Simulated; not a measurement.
# The crystal structure of Rb₃LuP₂O₈

Rb₃LuP₂O₈, trigonal, space group P3̄m1 (No. 164); a = 5.638 Å and c = 8.022 Å. The picture shows the structure after relaxing cell and atoms with PBEsol.

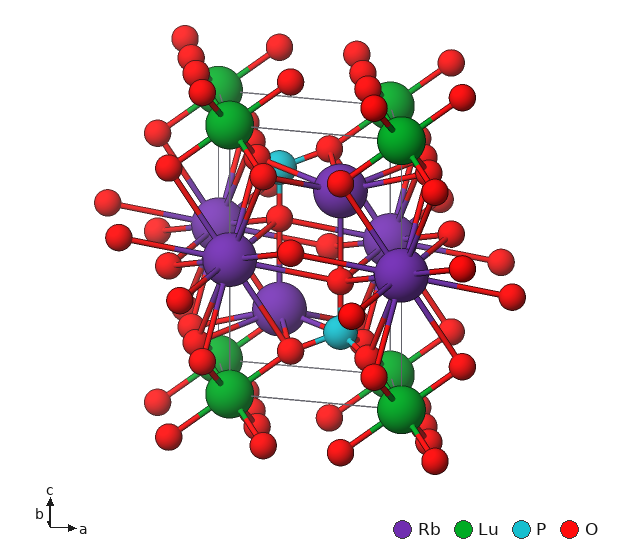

Thin lines mark the conventional cell. Atoms beyond the cell are drawn where they complete the neighbours of those inside.

## Questions

1. How many O atoms surround each Lu, and how are they arranged?
2. How many O atoms surround each P, and how are they arranged?

## Answers

1. Six O, at the corners of a regular octahedron, 2.19 Å away.
2. Four O, at the corners of a tetrahedron, 1.52–1.56 Å away.

The run says nothing on whether this crystal structure is the stable one.

Cost of the run (cell relaxation, PBEsol, Rb3LuP2O8, 14 atoms, k-mesh 6×6×4, cutoff 420 eV): 45 s of wall time on 4 threads of Arm Neoverse V1, shared host.
